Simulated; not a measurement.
## BaZrO3 (Pm-3m): how ε∞ follows the gap

The empty bands of BaZrO3 (Pm-3m) are shifted up rigidly by Δ, and ε∞ is computed for each shift.

Cell: a, b, c = 4.191, 4.191, 4.191 Å (primitive vectors), 5 atoms.

Method: PBEsol, independent particles, k-mesh 6×6×6 with interpolation inside its cells, Gaussian parameter 0.1 eV.

Launch of the response step: `dft run input.yaml --threads 4 --pin off --max-ram 8192MiB --backend cpu --events-out ev --progress --plain --runs-dir out`. The series took 2.5 min in all, on 4 threads of AMD EPYC (Zen 3), on a shared host.

| Δ (eV) | ε∞ |
| --- | --- |
| 0.00 | 5.090 |
| 0.40 | ? |
| 0.80 | 4.719 |
| 1.20 | 4.561 |
| 1.60 | 4.419 |
| 2.00 | 4.290 |

With one effective transition at E₀ and fixed dipole strength, ε∞ − 1 = A/(E₀ + Δ), so 1/(ε∞ − 1) is linear in Δ.

Working, on the rows shown:

| x = Δ (eV) | y = 1/(ε∞ − 1) |
| --- | --- |
| 0 | 0.244499 |
| 0.8 | 0.268889 |
| 1.2 | 0.28082 |
| 1.6 | 0.292483 |
| 2 | 0.303951 |

Means: x̄ = 1.12, ȳ = 0.27813. Σ(x − x̄)(y − ȳ) = 0.07045, Σ(x − x̄)² = 2.368. Slope = 0.07045 / 2.368 = 0.02975; intercept = ȳ − slope · x̄ = 0.24481. Turned back into ε∞, the line misses the rows shown by at most 0.0051.

**Question.** What does the fit predict for the withheld row, and how well does it do?

**Answer.** At x = 0.4 the line gives y = 0.25671, that is 4.895. The run gave 4.894, so the interpolation is off by 0.0015, 0.2 % of the range in the table.

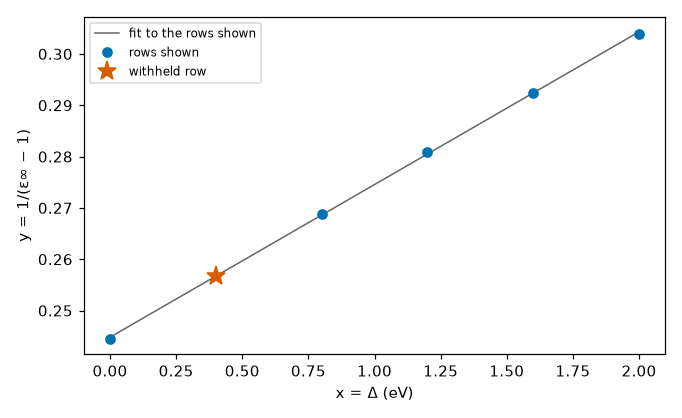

Refitted with all rows, the slope is 0.02973 and the intercept 0.24484. These give E₀ = intercept/slope = 8.2 eV, far above the least direct gap of 3.35 eV: most of the screening comes from transitions well over the edge. Over the first step ε∞ falls by 10 % per eV. Excitons are left out and so are local fields; PBEsol gaps are as a rule too small. Spin-orbit coupling is left out.
